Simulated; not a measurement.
# Vibrational modes of AlRu

AlRu in the cubic space group Pm3̄m; a = 2.976 Å. The arrows show how the atoms move in one of the vibrations at the zone centre; half a period later all arrows turn round. Modes computed with PBEsol by linear response (a plane-wave cutoff of 420 eV and 16 × 16 × 16 k-points), at the computed lattice constants.

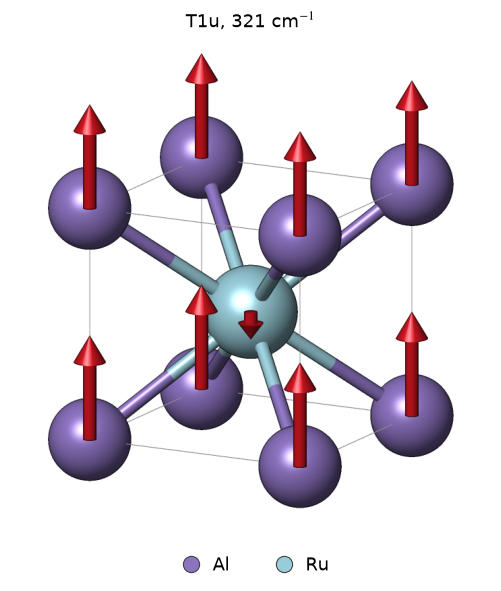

The T1u mode at 321 cm⁻¹ is threefold, so the motion can also point elsewhere; in it the Al and Ru atoms move against each other, Al 3.7 times as far as Ru, the inverse of their mass ratio.

Run time: 7.7 s on 4 threads of Intel Xeon Platinum 8488C (Sapphire Rapids), shared host (DFPT phonons, PBEsol, AlRu, 2 atoms, k-mesh 16×16×16, cutoff 420 eV).
